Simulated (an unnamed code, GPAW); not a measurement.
# SnSe2 (model structure) sheet: optical absorption, part 2 of 2

Wanted: the polarisability per area and the absorbance of a SnSe2 (model structure) sheet. The cell was made here by substitution or stacking, whether or not such a phase is known. The cell is first relaxed with the unnamed code.

GPAW 26.7.0; DFT, revPBE, plane-wave PAW (GPAW data sets), scalar-relativistic, RPA, optical limit.

So far: The starting structure; Relaxation.

**3. Ground state**

First the ground state: is it a metal or has it a gap?

This step: DFT, revPBE, plane-wave PAW (GPAW data sets), scalar-relativistic, ground state (GPAW 26.7.0).

The cell differs from the one that the last finished run ended in (c 29.639 → 19.064 Å).

Input file gs.py:

```python
from ase import Atoms
from ase.dft.bandgap import bandgap
from gpaw import GPAW, PW, FermiDirac

atoms = Atoms(['Sn', 'Se', 'Se'],
              cell=[[3.901715301215, 0.000000000000, 0.000000000000],
                    [-1.950857650608, 3.378984569187, 0.000000000000],
                    [0.000000000000, 0.000000000000, 19.064441600000]],
              scaled_positions=[[0.333333333333, 0.666666666667, 0.500000000000],
                                [0.000000000000, 0.000000000000, 0.583726985900],
                                [0.666666666667, 0.333333333333, 0.416273014100]],
              pbc=[True, True, False])
atoms.calc = GPAW(mode=PW(400), xc='revPBE', kpts={'size': (7, 7, 1), 'gamma': True},
                  occupations=FermiDirac(0.05), maxiter=150, txt='gs.txt')
print('energy (eV)', atoms.get_potential_energy())
print('Fermi level (eV)', atoms.calc.get_fermi_level())
print('valence electrons', atoms.calc.get_number_of_electrons())
print('gap (eV)', bandgap(atoms.calc, output=None)[0])
print('direct gap (eV)', bandgap(atoms.calc, direct=True, output=None)[0])
atoms.calc.write('gs.gpw')
```

On the command line:

```bash
$ OMP_NUM_THREADS=1 python gs.py
```

Numbers of over 12 decimals in the logs are rounded to 6 here.

Output:

```text
__  _  _
 | _ |_)|_||  |
 |__||  | ||/\| - 26.7.0

Versions:
  Python: 3.12.14
  ASE:    3.29.0
  Numpy:  2.5.5
  Scipy:  1.18.1
  Libxc:  7.0.0

Input parameters:
  mode=PW(ecut=400.0),
  kpts=MonkhorstPack(size=(7, 7, 1), gamma=True),
  maxiter=150,
  occupations=Occupations(name='fermi-dirac', width=0.05, fixmagmom=False),
  xc=XC(name='revPBE')

Diagonalizing LCAO Hamiltonian
Converting LCAO to pw mode

       Se
         Sn

             Se

Atoms  # Å, Bohr magnetons
|   | symbol |         x |        y |         z |    initial magnetic moments |
| 0 |     Sn | -0.000000 | 2.252656 |  9.532221 | ( 0.0000,  0.0000,  0.0000) |
| 1 |     Se |  0.000000 | 0.000000 | 11.128429 | ( 0.0000,  0.0000,  0.0000) |
| 2 |     Se |  1.950858 | 1.126328 |  7.936013 | ( 0.0000,  0.0000,  0.0000) |

Unit cell  # Å
| periodic |         x |        y |         z |   lengths |     angles |
|      yes |  3.901715 | 0.000000 |  0.000000 |  3.901715 |  90.000000 |
|      yes | -1.950858 | 3.378985 |  0.000000 |  3.901715 |  90.000000 |
|       no |  0.000000 | 0.000000 | 19.064442 | 19.064442 | 120.000000 |

Number of symmetries: 6
Symmetry operations  # r_c * U_cc + t_c -> r_c
|   | kind |            matrix            |
| 0 |  σ   |  1, 1, 0,  0,-1, 0,  0, 0, 1 |
| 1 |  E   |  1, 0, 0,  0, 1, 0,  0, 0, 1 |
| 2 |  C3  |  0, 1, 0, -1,-1, 0,  0, 0, 1 |
| 3 |  σ   |  0,-1, 0, -1, 0, 0,  0, 0, 1 |
| 4 |  σ   | -1, 0, 0,  1, 1, 0,  0, 0, 1 |
| 5 |  C3  | -1,-1, 0,  1, 0, 0,  0, 0, 1 |

BZ-sampling:
  Number of BZ points: 49
  Number of IBZ points: 8

  Monkhorst-Pack size: [7, 7, 1]
  Monkhorst-Pack shift: [0, 0, 0]

K-points  # in reciprocal-cell coordinates
|   |                                coordinates |     weight |
| 0 | (  0.00000000,   0.00000000,   0.00000000) | 0.02040816 |
| 1 | (  0.14285714,   0.00000000,   0.00000000) | 0.12244898 |
| 2 | (  0.28571429,  -0.14285714,   0.00000000) | 0.12244898 |
| 3 | (  0.28571429,   0.00000000,   0.00000000) | 0.12244898 |
| 4 | (  0.42857143,  -0.14285714,   0.00000000) | 0.24489796 |
| 5 | (  0.42857143,   0.00000000,   0.00000000) | 0.12244898 |
| 6 | (  0.42857143,   0.28571429,   0.00000000) | 0.12244898 |
| 7 | (  0.42857143,   0.42857143,   0.00000000) | 0.12244898 |

Plane wave coefficients: 4599
Cutoff: 400.0 eV

Spin-components: 1 (collinear spins)
Bands:           17
Projectors:      16
Spin-degeneracy: 2
Datatype:        complex128

Parallelization:
  kpt:    1
  domain: 1
  band:   1

Density:
  Valence electrons: 26.0
  Components: 1
  Grid points: [18 18 90]
  Charge: 0.0  # |e|

Potential:
  Grid points: [18 18 90]

species:
  Sn:
    name:    Tin
    id:
    Z:       50.0
    valence: 14
    core:    36
    charge:  0.0  # [|e|]
    compensation charges:
      type: gauss
      rc: 0.38  # [Å]
      lmax: 2
    cutoffs:
      filter: 2.23  # [Å]
      core: 2.35  # [Å]
    projectors
    | kind |    occ | energy [eV] | rcut [Å] |
    |   5s |  2.000 |     -10.469 |    1.201 |
    |   5p |  2.000 |      -3.642 |    1.270 |
    |   4d | 10.000 |     -25.826 |    1.185 |
    |    s |        |      16.742 |    1.201 |
    |    p |        |      23.569 |    1.270 |
    |    d |        |       1.385 |    1.185 |

    Using partial waves for Sn as LCAO basis

  Se:
    name:    Selenium
    id:
    Z:       34.0
    valence: 6
    core:    28
    charge:  0.0  # [|e|]
    compensation charges:
      type: gauss
      rc: 0.27  # [Å]
      lmax: 2
    cutoffs:
      filter: 1.77  # [Å]
      core: 2.67  # [Å]
    projectors
    | kind |    occ | energy [eV] | rcut [Å] |
    |   4s |  2.000 |     -17.218 |    0.847 |
    |   4p |  4.000 |      -6.473 |    1.005 |
    |    s |        |       9.994 |    0.847 |
    |    p |        |      20.738 |    1.005 |
    |    d |        |       0.000 |    0.847 |

    Using partial waves for Se as LCAO basis

Reference energy: -300233.338785  # eV

eigensolver:
  PPCG
  Converge bands: occupied
  niter=2

density mixing:
  MSR1-Mixer
  Pratt-step length: 0.05
  Maximum mixing coefficient: 0.75
  Old densities: 10
  SVD Regularization: 0.005
  Good broyden scale: 1.0
  Trust region scale: 1.0
  Backstep threshold: 4.0
  History deletion threshold: 6.0
  Fourier metric: weight=20.0, sigma=0.015

occupation numbers:
  Fermi-Dirac:
    width: 0.0500  # eV

poisson solver:
  ecut: 3200.0  # eV

xc functional:
  name: revPBE with 2 nearest neighbor stencil

convergence criteria:
- Maximum [total energy] change in last 3 cyles: 0.0005 eV / valence electron
- Maximum integral of absolute [dens]ity change: 0.0001 electrons / valence electron
- Maximum integral of absolute [eigenst]ate change: 4e-08 eV^2 / valence electron
maximum number of iterations: 150

SCF iterations
|iter     |      energy | eigst |  dens |
|iter:   1||  -11.376302 | +0.00 |       |
|iter:   2||  -11.320530 | -1.96 | -1.21 |
|iter:   3||  -11.144796 | -1.92 | -1.25 |
|iter:   4||  -11.139681 | -2.46 | -1.69 |
|iter:   5||  -11.140958c| -3.72 | -2.20 |
|iter:   6||  -11.140783c| -4.05 | -2.55 |
|iter:   7||  -11.140821c| -5.07 | -3.27 |
|iter:   8||  -11.140825c| -5.95 | -3.87 |
|iter:   9||  -11.140826c| -6.66 | -4.52c|
|iter:  10||  -11.140826c| -7.47c| -5.00c|

Converged in 10 steps
Energy contributions relative to reference atoms: (reference = -300233.338785)

Energy contributions:
  Kinetic:          20.000436
  Coulomb:         -19.151166
  Zero:             -0.109413
  External:          0.000000
  Xc:              -11.880671
  Entropy:          -0.000023
  Spinorbit:         0.000000
  ----------------------------
  Free energy:     -11.140837
  Extrapolated:    -11.140826

dipole moment: (-8.102181, -11.893412, 0.000151)  # |e|*Ang

Fermi level: -2.150
Eigenvalues  # (at kpt = [0.000, 0.000, 0.000])
| band index |      eig [eV] | occ [0-2] |
|          0 |       -23.711 |     2.000 |
|        ... |               |           |
|          5 |       -15.767 |     2.000 |
|          6 |       -14.541 |     2.000 |
|          7 |        -8.039 |     2.000 |
|          8 |        -3.550 |     2.000 |
|          9 |        -3.082 |     2.000 |
|         10 |        -3.082 |     2.000 |
|         11 |        -2.712 |     2.000 |
|         12 |        -2.712 |     2.000 |
|         13 |        -1.125 |     0.000 |
|         14 |         0.459 |     0.000 |
|         15 |         1.935 |     0.000 |
|         16 |         1.935 |     0.000 |

Gap: 0.939 eV
Transition (v -> c):
  (s=0, k=1, n=12, [0.14, 0.00, 0.00]) -> (s=0, k=5, n=13, [0.43, 0.00, 0.00])
Direct/indirect transitions are different
Direct gap: 1.207 eV
Transition at: (s=0, k=5, n=12, [0.43, 0.00, 0.00])
vacuum-level: 3.402  # V

--- standard output ---
energy (eV) -11.140826
Fermi level (eV) -2.150082
valence electrons 26.0
gap (eV) 0.938832
direct gap (eV) 1.207264
```

This step gave:

| Quantity | Value |
| --- | --- |
| energy | -11.14 eV |
| Fermi energy | -2.150 eV |
| gap on the k-mesh | 0.9388 eV |
| direct gap on the mesh | 1.207 eV |
| electrons | 26 |

There is a gap, 0.94 eV on this mesh (points off the mesh can give less), so no carriers' term is needed.

**4. Bands for the response**

The response needs many more empty bands than the density does.

This step: DFT, revPBE, plane-wave PAW (GPAW data sets), scalar-relativistic, bands at fixed density (GPAW 26.7.0).

Input file nscf.py:

```python
from ase.dft.bandgap import bandgap
from gpaw import GPAW, FermiDirac

calc = GPAW('gs.gpw').fixed_density(kpts={'size': (18, 18, 1), 'gamma': True}, nbands=59, convergence={'bands': 53},
                                    occupations=FermiDirac(0.001), txt='nscf.txt')
print('gap (eV)', bandgap(calc, output=None)[0])
print('direct gap (eV)', bandgap(calc, direct=True, output=None)[0])
print('top band over the Fermi level (eV)', min(calc.get_eigenvalues(kpt=k)[52] for k in range(len(calc.get_ibz_k_points()))) - calc.get_fermi_level())
calc.write('full.gpw', mode='all')
```

On the command line:

```bash
$ OMP_NUM_THREADS=1 python nscf.py
```

Output:

```text
Diagonalizing LCAO Hamiltonian
Converting LCAO to pw mode
convergence criteria:
- Maximum integral of absolute [eigenst]ate change: 4e-08 eV^2 / valence electron
maximum number of iterations: 150

SCF iterations
|iter     |      energy | eigst |  dens |
|iter:   1||             | +3.50 |       |
|iter:   2||             | +2.11 |       |
|iter:   3||             | +1.19 |       |
|iter:   4||             | +0.01 |       |
|iter:   5||             | -1.01 |       |
|iter:   6||             | -1.91 |       |
|iter:   7||             | -2.68 |       |
|iter:   8||             | -3.46 |       |
|iter:   9||             | -4.16 |       |
|iter:  10||             | -4.87 |       |
|iter:  11||             | -5.55 |       |
|iter:  12||             | -6.24 |       |
|iter:  13||             | -6.80 |       |
|iter:  14||             | -7.37 |       |
|iter:  15||             | -7.60c|       |
SCF steps: 15
  __  _  _
 | _ |_)|_||  |
 |__||  | ||/\| - 26.7.0

Versions:
  Python: 3.12.14
  ASE:    3.29.0
  Numpy:  2.5.5
  Scipy:  1.18.1
  Libxc:  7.0.0

Input parameters:
  mode=PW(ecut=400.0),
  convergence={'bands': 53},
  gpts=array([18, 18, 90]),
  kpts=MonkhorstPack(size=(18, 18, 1), gamma=True),
  maxiter=150,
  nbands=59,
  occupations=Occupations(name='fermi-dirac', width=0.001, fixmagmom=False),
  parallel={},
  xc=XC(name='revPBE')

--- standard output ---
gap (eV) 0.852011
direct gap (eV) 1.138364
top band over the Fermi level (eV) 18.096820
```

Numbers from this step:

```
gap on the k-mesh      : 0.8520 eV
direct gap on the mesh : 1.138 eV
```

**5. Dielectric function, RPA**

Transitions between filled and empty bands, summed over the zone, give the optical response, so mesh, band count and broadening shape it.

The induced potential is part of this response.

This step: DFT, revPBE, plane-wave PAW (GPAW data sets), scalar-relativistic, RPA, optical limit (GPAW 26.7.0).

Input file df.py:

```python
from gpaw.response.df import DielectricFunction

df = DielectricFunction('full.gpw', frequencies={'type': 'nonlinear', 'domega0': 0.03, 'omega2': 8},
                        ecut=30,
                        eta=0.1,
                        nbands=53,
                        truncation='2D',
                        txt='df.txt')
for direction in ['x', 'z']:
    df.get_polarizability(xc='RPA', direction=direction, filename=f'df_{direction}.csv')
```

On the command line:

```bash
$ OMP_NUM_THREADS=1 python df.py
```

Output:

```text
Using integrator: PointIntegrator
NonLinearFrequencyDescriptor(from 0.000 to 41.402 eV, 440 points)
Nonperiodic BCs:  [False False  True]
Using integrator: PointIntegrator
NonLinearFrequencyDescriptor(from 0.000 to 41.402 eV, 440 points)
Nonperiodic BCs:  [False False  True]

Calculating chi0 body with:
    Ground state adapter containing:
    Number of spins: 1
    Number of kpoints: 324
    Number of irreducible kpoints: 37
    Number of completely occupied states: 13
    Number of partially occupied states: 13

    Linear response parametrization:
    q_c: [0.0, 0.0, 0.0]
    Number of frequency points: 440
    Planewave cutoff: 30.0
    Number of bands: 53
    Number of planewaves: 95
    Broadening (eta): 0.1

Integrating chi0 body.

Symmetries of q_c:
    Direct symmetries (Uq -> q): 6
    Indirect symmetries (TUq -> q): 6
In total 12 allowed symmetries.

37 groups of equivalent kpoints. 88.580247% reduction.

Integral kind: spectral function

Calculating chi0 optical extensions with:
    Ground state adapter containing:
    Number of spins: 1
    Number of kpoints: 324
    Number of irreducible kpoints: 37
    Number of completely occupied states: 13
    Number of partially occupied states: 13

    Linear response parametrization:
    Number of frequency points: 440
    Planewave cutoff: 30.0
    Number of bands: 53
    Number of planewaves: 95
    Broadening (eta): 0.1
Integrating chi0 head and wings.

Symmetries of q_c:
    Direct symmetries (Uq -> q): 6
    Indirect symmetries (TUq -> q): 6
In total 12 allowed symmetries.

37 groups of equivalent kpoints. 88.580247% reduction.

Integral kind: spectral function wings
```

Read-outs, printed or worked out from the files:

- static polarisability along x: 4.578 Å

Some rows of df_x.csv (energy; Re and Im without local fields; Re and Im with them):

```text
0.000000, 5.136261, 0.000000, 4.577899, -0.000000
0.460735, 5.245342, 0.049882, 4.677151, 0.045482
0.943989, 5.676719, 0.152363, 5.073241, 0.141495
1.451455, 6.507818, 0.838692, 5.818804, 0.803720
1.984998, 6.750494, 2.452478, 5.936532, 2.316900
2.546682, 6.558511, 3.288635, 5.537725, 3.006534
3.138794, 7.501826, 9.275898, 6.820811, 7.438118
3.763875, 2.680241, 6.261247, 2.243760, 5.477654
4.424758, 1.762671, 8.535047, 1.442552, 7.136242
5.124608, -1.786782, 4.733554, -1.299389, 3.957925
5.866977, -1.612876, 4.597523, -0.813341, 3.823159
6.655862, -2.551108, 1.861031, -2.622267, 2.283500
7.495775, -1.010278, 1.121793, -1.335435, 0.904862
8.391833, -1.210868, 2.682867, -0.585731, 1.901374
9.349861, -1.371683, 1.455680, -1.012702, 1.260141
10.376517, -1.150151, 0.791964, -0.990187, 0.703858
11.479449, -1.136294, 0.755589, -0.875885, 0.719998
12.667487, -0.947734, 0.501107, -0.764475, 0.456645
13.950874, -0.803243, 0.352940, -0.571239, 0.420118
15.341572, -0.677120, 0.232888, -0.554068, 0.329161
16.853625, -0.550268, 0.212389, -0.412211, 0.193850
```

The absorbance of the free sheet, E ∥ x has structure finer than the step of the table below, so its rows give means over 1 eV, whole bins alone (the curve runs from 0 to 18.0 eV). Peaks (eV: height): 3.3: 16.5, 4.7: 17.6, 6.3: 15.5, 8.4: 9.20.

Sum at mesh points, not converged in k; values under the direct gap are tails of Lorentzian lines. Table of absorbance of the free sheet, E ∥ x by photon energy; means over each step:

```
photon energy (eV)  absorbance of the free sheet, E ∥ x (%)
                 1                                    0.226
                 2                                     3.00
                 3                                     9.62
                 4                                     12.3
                 5                                     13.0
                 6                                     12.8
                 7                                     6.70
                 8                                     5.88
                 9                                     7.83
                10                                     5.10
                11                                     4.69
                12                                     4.06
                13                                     3.39
                14                                     3.63
                15                                     3.44
                16                                     2.50
                17                                     2.07
```

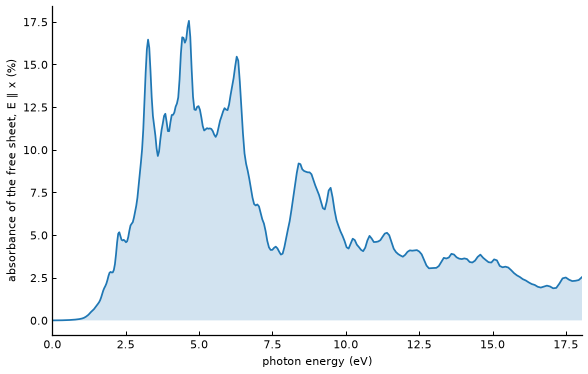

Absorbance of the free sheet, E ∥ x, plotted against photon energy.

The Im polarisability per area has structure finer than the step of the table below, so its rows give means over 1 eV, whole bins alone (the curve runs from 0 to 18.0 eV). Peaks (eV: height): E ∥ x 3.3: 9.59, 4.7: 7.27, 6.3: 4.62; E ∥ z 17.6: 1.48.

Sum at mesh points, not converged in k; values under the direct gap are tails of Lorentzian lines. The Im polarisability per area by photon energy; means over each step:

```
photon energy (eV)  E ∥ x (Å)  E ∥ z (Å)
                 1      0.290     4.8e-4
                 2       2.33    0.00179
                 3       5.55    0.00942
                 4       5.53    0.00902
                 5       4.83     0.0265
                 6       3.85     0.0287
                 7       1.65     0.0690
                 8       1.22      0.135
                 9       1.49      0.177
                10      0.852      0.124
                11      0.703      0.132
                12      0.555      0.183
                13      0.424      0.300
                14      0.423      0.391
                15      0.374      0.426
                16      0.253      0.720
                17      0.195       1.18
```

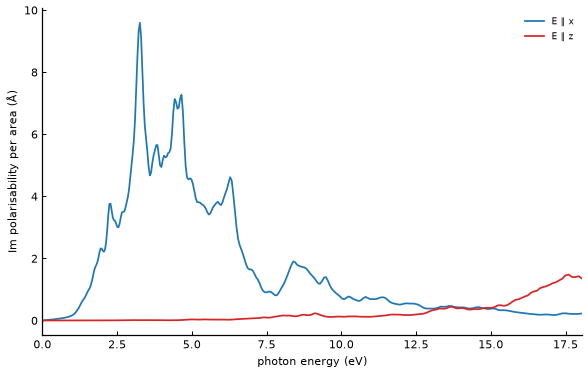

Im polarisability per area against photon energy.

**6. What came out**

* static polarisability along x: 4.58 Å

What this shows: At this level (revPBE, RPA) the SnSe2 sheet has a static in-plane polarisability of 4.58 Å and absorbs 5.1 % of green light at normal incidence. On the mesh the gap is 0.85 eV and the least direct gap 1.14 eV, so on this mesh the band edges lie at different points. Excitons and phonon-assisted transitions are missing; revPBE gaps are as a rule too small, which pulls the onset down and the polarisability up. Spin-orbit coupling is left out although heavy atoms are present. The curves end at 18 eV, about where the summed bands run out. GPAW gives the polarisability directly, with the Coulomb interaction cut off across the sheet. The sum runs over mesh points 0.10 Å⁻¹ apart with no interpolation, so peaks are partly noise of the mesh; over so small a direct gap single mesh points weigh heavily, so ε∞, n and their changes from run to run can be far off.

[Machine, clock and banner lines and Python warnings are left out of the logs.]

[Logs are printed without paths, hosts, clocks, repeated set-up lines and the standing remarks that a program may print on its own settings, such as how far it seeks lower states.]

[Hosts, paths, dates, database ids (printed as entryN), source tags and the programs' standing remarks are cut or masked in the printed files.]
